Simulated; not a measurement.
## SnO2 (P4_2/mnm):N_O, thermodynamic levels from a 72-atom cell

Aim: at which Fermi levels does N_O in SnO2 (P4_2/mnm) change its charge? The model is a cell of 72 host atoms with 1 O taken out and 1 N put in.

Calculated with an electronic-structure code; place-levels on r2SCAN runs: charge-transition levels and formation energies with image-charge correction and potential alignment at the atomic sites; PAW set soft_1.

**Measured values to reproduce.**

“Tunable Transparent Conductors Based on SnO2: Theoretical and Experimental Studies of Codoping” (2024, pmc:11656248) quotes from earlier work for SnO2, rutile (undoped SnO2, value from earlier experiment): band gap (band gap of undoped SnO2, quoted experimental value) about 3.6 eV [Literature value quoted in passing in the theory part as a benchmark; sample form …].

### 1. The structure

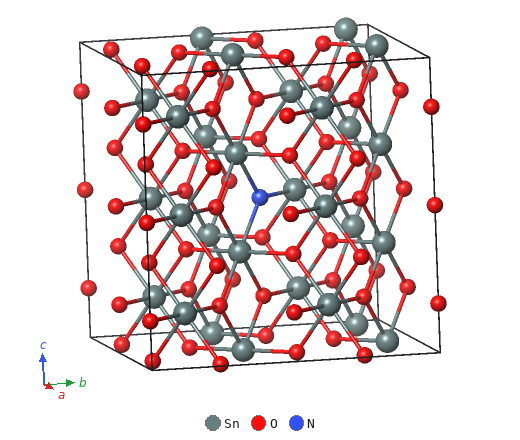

The cell as given, slightly off an axis (tin teal, oxygen red, nitrogen blue). Bonds to atoms that aren't drawn are left out. Some periodic images of atoms are drawn too.

The cell holds 72 atoms: 24 Sn, 47 O and 1 N. Its edges and angles: a = 9.516 Å, b = 9.516 Å, c = 9.602 Å, α = 90.0°, β = 90.0°, γ = 90.0°. It derives from SnO2 (space group P4_2/mnm). Nearest the centre at fractional (0.403, 0.597, 0.500): N28 at 0.00 Å, Sn25 at 2.06 Å, Sn62 at 2.07 Å, Sn68 at 2.07 Å, O45 at 2.61 Å, O65 at 2.92 Å, O71 at 2.92 Å, O30 at 2.92 Å.

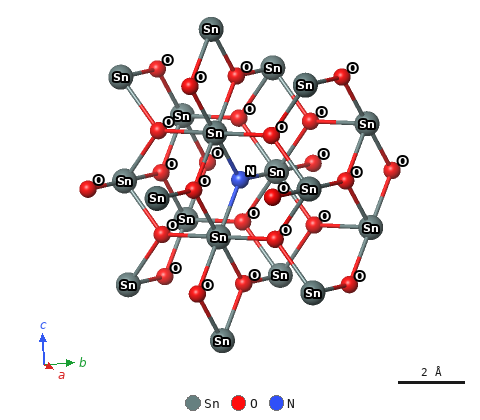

The atoms within 5 Å of the centre.

Screening for the image-charge correction: ε∞ = (4.60, 4.60, 4.91), ε0 = (13.48, 13.48, 10.42), from a response run on this crystal (DFPT, PBEsol) at that run's own cell.

The cell's shortest repeat is 9.5 Å.

### 2. What was run first

Levels follow from differences of total energies between charge states, each relaxed by itself.

Each atom starts 0.05 Å or so off its site in a random direction: a symmetric start keeps its symmetry, and would miss off-centre moves and Jahn–Teller distortions. Forces are taken at one point at (¼, ¼, ¼). The cell holds 1 electron more than the neutral one, with a uniform background that keeps it neutral on the whole.

The sampling was tested on the host first: at the k-points planned (1x1x1 shifted 0.25 0.25 0.25) its energy lies 0.000 eV an atom from the dense-mesh value, under the bound of 0.02 eV set for this test; that bounds the host's error, not the defect's.

One state's input; the others differ in charge, spin, start and seed, and in occupations where the table says so.

Contents of qm1.relax/input.yaml:

```yaml
crystal:
  lattice:
    - [9.51550307, 0.0, 0.0]
    - [0.0, 9.51550307, 0.0]
    - [0.0, 0.0, 9.60204439]
  atoms:
    - { symbol: Sn, position: [0.25, 0.25, 0.16666667] }
    - { symbol: Sn, position: [0.0, 0.0, 0.0] }
    - { symbol: O, position: [0.09702862, 0.40297138, 0.16666667] }
    - { symbol: O, position: [0.40297138, 0.09702862, 0.16666667] }
    - { symbol: O, position: [0.15297138, 0.15297138, 0.0] }
    - { symbol: O, position: [0.34702862, 0.34702862, 0.0] }
    - { symbol: Sn, position: [0.25, 0.25, 0.5] }
    - { symbol: Sn, position: [0.0, 0.0, 0.33333333] }
    - { symbol: O, position: [0.09702862, 0.40297138, 0.5] }
    - { symbol: O, position: [0.40297138, 0.09702862, 0.5] }
    - { symbol: O, position: [0.15297138, 0.15297138, 0.33333333] }
    - { symbol: O, position: [0.34702862, 0.34702862, 0.33333333] }
    - { symbol: Sn, position: [0.25, 0.25, 0.83333333] }
    - { symbol: Sn, position: [0.0, 0.0, 0.66666667] }
    - { symbol: O, position: [0.09702862, 0.40297138, 0.83333333] }
    - { symbol: O, position: [0.40297138, 0.09702862, 0.83333333] }
    - { symbol: O, position: [0.15297138, 0.15297138, 0.66666667] }
    - { symbol: O, position: [0.34702862, 0.34702862, 0.66666667] }
    - { symbol: Sn, position: [0.25, 0.75, 0.16666667] }
    - { symbol: Sn, position: [0.0, 0.5, 0.0] }
    - { symbol: O, position: [0.09702862, 0.90297138, 0.16666667] }
    - { symbol: O, position: [0.40297138, 0.59702862, 0.16666667] }
    - { symbol: O, position: [0.15297138, 0.65297138, 0.0] }
    - { symbol: O, position: [0.34702862, 0.84702862, 0.0] }
    - { symbol: Sn, position: [0.25, 0.75, 0.5] }
    - { symbol: Sn, position: [0.0, 0.5, 0.33333333] }
    - { symbol: O, position: [0.09702862, 0.90297138, 0.5] }
    - { symbol: "N", position: [0.40297138, 0.59702862, 0.5] }
    - { symbol: O, position: [0.15297138, 0.65297138, 0.33333333] }
    - { symbol: O, position: [0.34702862, 0.84702862, 0.33333333] }
    - { symbol: Sn, position: [0.25, 0.75, 0.83333333] }
    - { symbol: Sn, position: [0.0, 0.5, 0.66666667] }
    - { symbol: O, position: [0.09702862, 0.90297138, 0.83333333] }
    - { symbol: O, position: [0.40297138, 0.59702862, 0.83333333] }
    - { symbol: O, position: [0.15297138, 0.65297138, 0.66666667] }
    - { symbol: O, position: [0.34702862, 0.84702862, 0.66666667] }
    - { symbol: Sn, position: [0.75, 0.25, 0.16666667] }
    - { symbol: Sn, position: [0.5, 0.0, 0.0] }
    - { symbol: O, position: [0.59702862, 0.40297138, 0.16666667] }
    - { symbol: O, position: [0.90297138, 0.09702862, 0.16666667] }
    - { symbol: O, position: [0.65297138, 0.15297138, 0.0] }
    - { symbol: O, position: [0.84702862, 0.34702862, 0.0] }
    - { symbol: Sn, position: [0.75, 0.25, 0.5] }
    - { symbol: Sn, position: [0.5, 0.0, 0.33333333] }
    - { symbol: O, position: [0.59702862, 0.40297138, 0.5] }
    - { symbol: O, position: [0.90297138, 0.09702862, 0.5] }
    - { symbol: O, position: [0.65297138, 0.15297138, 0.33333333] }
[... 1 line left out ...]
    - { symbol: Sn, position: [0.75, 0.25, 0.83333333] }
    - { symbol: Sn, position: [0.5, 0.0, 0.66666667] }
[... 4 lines left out ...]
    - { symbol: Sn, position: [0.75, 0.75, 0.16666667] }
    - { symbol: Sn, position: [0.5, 0.5, 0.0] }
[... 4 lines left out ...]
    - { symbol: Sn, position: [0.75, 0.75, 0.5] }
    - { symbol: Sn, position: [0.5, 0.5, 0.33333333] }
[... 4 lines left out ...]
    - { symbol: Sn, position: [0.75, 0.75, 0.83333333] }
    - { symbol: Sn, position: [0.5, 0.5, 0.66666667] }
    - { symbol: O, position: [0.59702862, 0.90297138, 0.83333333] }
    - { symbol: O, position: [0.90297138, 0.59702862, 0.83333333] }
    - { symbol: O, position: [0.65297138, 0.65297138, 0.66666667] }
    - { symbol: O, position: [0.84702862, 0.84702862, 0.66666667] }
  host:
    repeats: [2, 2, 3]
    atoms:
      - { symbol: Sn, position: [0.5, 0.5, 0.5] }
      - { symbol: Sn, position: [0.0, 0.0, 0.0] }
      - { symbol: O, position: [0.19405723, 0.80594277, 0.5] }
      - { symbol: O, position: [0.80594277, 0.19405723, 0.5] }
      - { symbol: O, position: [0.30594277, 0.30594277, 0.0] }
      - { symbol: O, position: [0.69405723, 0.69405723, 0.0] }
total_charge: -1
basis:
  ecutwfc: 500
  xc_grid: 2
hamiltonian:
  xc: r2scan
  pseudopotentials: { kind: paw, paw: { folder: soft_1 } }
kpoints:
  mp_grid: { grid: [1, 1, 1], shift: [0.25, 0.25, 0.25] }
scf:
  occupations: { method: fixed }
  max_iter: 100
output:
  forces: true
  charged_corrections:
    epsilon: [4.6, 4.6, 4.91]
    static_epsilon: [13.48, 13.48, 10.42]
    defect_position: [0.402971, 0.597029, 0.5]
relax:
  f_tol: 0.02
  max_steps: 80
  random_displacement: { amplitude: 0.05, seed: 7933 }
checkpoint:
  write: "../qm1.relax.run"
  compress: false
  write_wavefunctions: true
  write_every: 100000
```

The run is started by

```console
dft run input.yaml --threads 4 --pin off --max-ram 15073MiB --backend cpu --events-out ev --progress --plain --runs-dir out
```

Defect states can disperse in a cell of this size, so the energy is taken again at a 2×2×2 shifted mesh, on the relaxed structure.

The run of this state that the levels use, under r2SCAN:

Contents of qm1.point/input.yaml:

```yaml
crystal:
  checkpoint: "../qm1.relax.run"
  host: checkpoint
total_charge: -1
basis:
  ecutwfc: 500
  xc_grid: 2
hamiltonian:
  xc: r2scan
  pseudopotentials: { kind: paw, paw: { folder: soft_1 } }
kpoints:
  mp_grid: { grid: [2, 2, 2], shift: [0.5, 0.5, 0.5] }
scf:
  occupations: { method: fermi_dirac, width: 0.01 }
  max_iter: 100
output:
  forces: true
  eigenvalues: true
  charged_corrections:
    epsilon: [4.6, 4.6, 4.91]
    static_epsilon: [13.48, 13.48, 10.42]
    defect_position: [0.402971, 0.597029, 0.5]
  eigenstates: { localisation: true }
  populations: true
  band_densities: [{ bands: [v1, v1] }, { bands: [c1, c1] }]
  write_density: true
  write_potential: true
  volumetric_format: npy
checkpoint:
  read: "../qm1.relax.run"
  write: "../qm1.point.run"
  compress: false
  write_wavefunctions: false
  write_every: 100000
```

Relaxations under r2SCAN at one point at (¼, ¼, ¼); times on 4 threads of Arm Neoverse V1, shared host:

```tsv
charge	moment (μB)	occupations	outcome	steps	largest displacement against the far atoms (Å)	time
−1	0	fixed	converged	4	0.07	2.5 min
0	1	fixed	converged	5	0.06	5.8 min
```

Single points under r2SCAN at a 2×2×2 shifted mesh; times on 4 threads of Arm Neoverse V1, shared host:

```tsv
charge	moment (μB)	occupations	outcome	time
−1	0	fermi-dirac	converged	2.9 min
0	1	fermi-dirac	converged	6.2 min
```

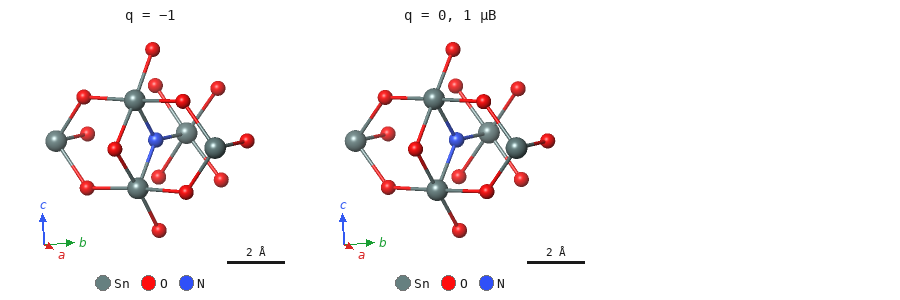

The structures near the centre after relaxation with r2SCAN, by charge.

Distances (Å) from N28 to the nearest atoms after relaxation with r2SCAN:

```tsv
charge	moment (μB)	1.	2.	3.	4.	5.	6.
−1	0	Sn 2.00	Sn 2.02	Sn 2.02	O 2.67	O 2.96	O 2.97
0	1	Sn 2.09	Sn 2.11	Sn 2.11	O 2.66	O 2.93	O 2.93
```

### 3. Levels against the band edges, r2SCAN

A charged cell interacts with its images and the background, and its potential has another zero than the host's. place-levels removes the first by a point-charge model, screened by the static dielectric constant since the ions have relaxed around the charge, and the second by comparing potentials at atoms far from the defect.

The host is a run of the defect-free crystal in the same cutoffs, grids and k-points, so that basis and sampling errors cancel in part in the differences. The host is run in a cell of 6 atoms on a matching mesh. Its band edges are searched through the zone by a band path, so the gap is smaller than, or equal to, that on the mesh. Chemical potentials are energies per atom of O (O2 molecule) and N (N2 molecule), run with the same functional and cutoff.

Contents of levels.point.yaml:

```yaml
host:
  run: host.point.run
states: [qm1.point.run, q0_M1.point.run]
geometry_from:
  qm1.point.run: qm1.relax.run
  q0_M1.point.run: q0_M1.relax.run
  host.point.run: host.relax.run
chemical_potentials:
  O:
    energy: -565.989614
    dataset: <sha256 of the dataset>
  "N":
    energy: -384.814403
    dataset: "<sha256 of the dataset>"
epsilon: [4.6, 4.6, 4.91]
static_epsilon: [13.48, 13.48, 10.42]
vertical:
  - { from: qm1.point.run, to: qm1.point_neutral.run }
```

The run is started by

```console
dft place-levels levels.point.yaml -- --threads 4 --pin off --max-ram 15073MiB
```

Numbers of over 12 decimals in the logs are rounded to 6 here.

What it wrote:

```text
[... repeated set-up lines and file paths are left out, and long positions are rounded to six places ...]
(0/-1) 1.620 eV above the valence edge, 0.176 eV under the conduction edge
formation energy of charge 0: +4.597 eV with the Fermi level at the valence edge
formation energy of charge -1: +6.217 eV with the Fermi level at the valence edge
vertical -1 to 0: no energy, since no alignment is typed
  the change from vertical[0].from (qm1.point.run) to vertical[0].to (qm1.point_neutral.run): by its potential at epsilon [4.6, 4.6, 4.91] it stands at 0.403 0.596 0.500, with an rms radius of about 0.5 Å (0.4 0.4 0.0 Å across the planes of the cell's [...]
  edges by r2scan, gap 1.795 eV; the host is sampled to repeats of 26.91 Å
  the defect's cells are sampled to repeats of 26.91 Å, like sampling
  charge 0: +0.000 eV for its dipole among its images, +0.000 omitted
  charge -1: -172034.4912 eV with its correction of +0.146 eV, at epsilon [13.48, 13.48, 10.42], aligned at sites: +0.0261 eV, mean over 39 atomic sites at or beyond 4.76 Å from the defect at [0.4030, 0.5970, 0.5000], with +0.000000 for the charge's moments [...]
  of states[1] (q0_M1.point.run): stability_check_not_made
  of states[0] (qm1.point.run): its displacements don't fall off away from the defect: farther atoms stand 0.015 Å off the host's places. [...]
  of vertical[0].from (qm1.point.run): its displacements don't fall off away from the defect: farther atoms stand 0.015 Å off the host's places. [...]
  of vertical[0].to (qm1.point_neutral.run): its displacements don't fall off away from the defect: farther atoms stand 0.015 Å off the host's places. [...]
```

The job ended after 0.23 s (4 threads of Arm Neoverse V1, shared host).

Levels between the charges placed, in eV above the valence top:

```tsv
	gap (eV)	(0/−1)
r2SCAN	1.80	1.62
```

Corrections by state:

```tsv
charge	moment (μB)	image terms and alignment (eV)	band filling (eV)	ε used	over the lowest of its charge, as the program ranks them, band filling apart (eV)
0	1.0	0.000	-	-	0.000
−1	0.0	0.146	-	principal values (10.42, 13.48, 13.48)	0.000
```

The charged structures listed were also run neutral, and place-levels reads from each pair, by the potential or the spins, how wide the charge is by which they differ; that can be the carrier of either run.

```tsv
charge	rms radius (Å)	spread where it is widest against the cell (Å)	wide from (Å)	reading
−1	0.5	0.38	1.65	narrow
```

The neutral runs of these pairs need not share the spin of the lowest neutral state, and very wide values only mean spread over the cell.

From the program's caveats on the states, each cut to its opening words:

- charge 0 (1 μB): flagged: stability check not made
- charge −1: its displacements don't fall off away from the defect: farther atoms stand 0.015 Å off the host's places

Chemical potentials of the elements' reference phases, run alike. Formation energies (elemental references), with the Fermi level at the valence top and at the conduction bottom (gap 1.80 eV):

```tsv
charge	at valence top (eV)	at conduction bottom (eV)	correction included (eV)
0	4.60	4.60	0.00
−1	6.22	4.42	0.15
```

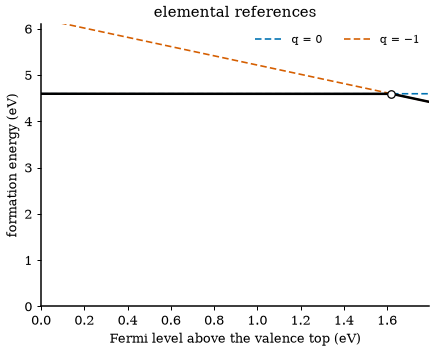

Formation energy against Fermi level; the thick line follows the lowest charge state and circles mark the transition levels.

### 4. Effect of the sampling

The relaxations' own energies give the levels at their sampling, for comparison.

Contents of levels.relax_mesh.yaml:

```yaml
host:
  run: host.relax.run
states: [qm1.relax.run, q0_M1.relax.run]
chemical_potentials:
  O:
    energy: -565.989614
    dataset: <sha256 of the dataset>
  "N":
    energy: -384.814403
    dataset: "<sha256 of the dataset>"
```

The run is started by

```console
dft place-levels levels.relax_mesh.yaml -- --threads 4 --pin off --max-ram 15073MiB
```

What it wrote:

```text
(0/-1) 1.612 eV above the valence edge, 0.183 eV under the conduction edge
formation energy of charge 0: +4.600 eV with the Fermi level at the valence edge
formation energy of charge -1: +6.212 eV with the Fermi level at the valence edge
  edges by r2scan, gap 1.795 eV; the host is sampled to repeats of 13.46 Å
[... the lines on each state left out ...]
```

The job ended after 0.09 s (4 threads).

Levels between neighbouring charges, in eV above the valence top:

```tsv
	gap (eV)	(0/−1)
one point at (¼, ¼, ¼)	1.80	1.61
a 2×2×2 shifted mesh	1.80	1.62
```

Going from one point at (¼, ¼, ¼) to a 2×2×2 shifted mesh moves the levels that carry no band-filling term by up to 0.01 eV and formation energies against the elements by up to 0.00 eV.

### 5. Summary of results

```json
{
 "gap of the host": "1.80 eV (r2SCAN)",
 "level (0/minus 1)": "1.62 eV above the valence top",
 "lowest of the charges placed, just above the valence top (0.02 eV)": "0",
 "lowest of the charges placed, just below the conduction bottom (0.02 eV)": "−1",
 "lowest formation energy at mid-gap of the charges run, elemental references": "4.60 eV"
}
```

**Reading.** Of the charges placed (−1 and 0), the lowest changes at 1.62 eV (0/−1) above the valence top, in a gap of 1.80 eV. Charges above 0 and below −1 were not placed, so these runs say nothing of levels that involve them. States placed: 0 at 1 μB; −1 at 0 μB. Other spin states or structures, where not listed, weren't placed. N is taken at its element; compounds, which aren't counted here, bound the chemical potentials and would shift these formation energies. Going from one point at (¼, ¼, ¼) to a 2×2×2 shifted mesh moves the levels that carry no band-filling term by up to 0.01 eV and formation energies against the elements by up to 0.00 eV. What this leaves open: r2SCAN makes the gap too small and tends to spread out bound carriers; where a gas molecule sets a chemical potential or the host's formation energy, its binding is uncorrected; spin–orbit coupling, which can matter with heavy atoms, is left out.

Comparison with the measured values:

| quantity | measured | r2SCAN |
| --- | --- | --- |
| band gap (least gap of the host) (eV) | 3.6 | 1.80 (-1.80 eV) |

Measured values from pmc:11656248 (2024).

**Verdict.** The band gap is off by -1.80 eV. Local and semilocal functionals usually give gaps below the measured ones. Spin-orbit coupling, left out here, can change the gap with such heavy elements. Zero-point and thermal motion shift the measured gap.

[Logs are printed without paths, hosts, clocks, repeated set-up lines and the standing remarks that a program may print on its own settings, such as how far it seeks lower states.]

[Hosts, paths, dates, database ids (printed as entryN), source tags and the programs' standing remarks are cut or masked in the printed files.]

[Where a table of states has a column of steps, it counts the stored structures, which are thinned; the runs took as many ionic steps or more.]

[A defect's name tells the site on which it was built; relaxed atoms can leave that site.]

[For some hosts the program warned that the k-mesh of the response run may be too coarse for force constants and the static dielectric constant; such warnings are not shown here.]
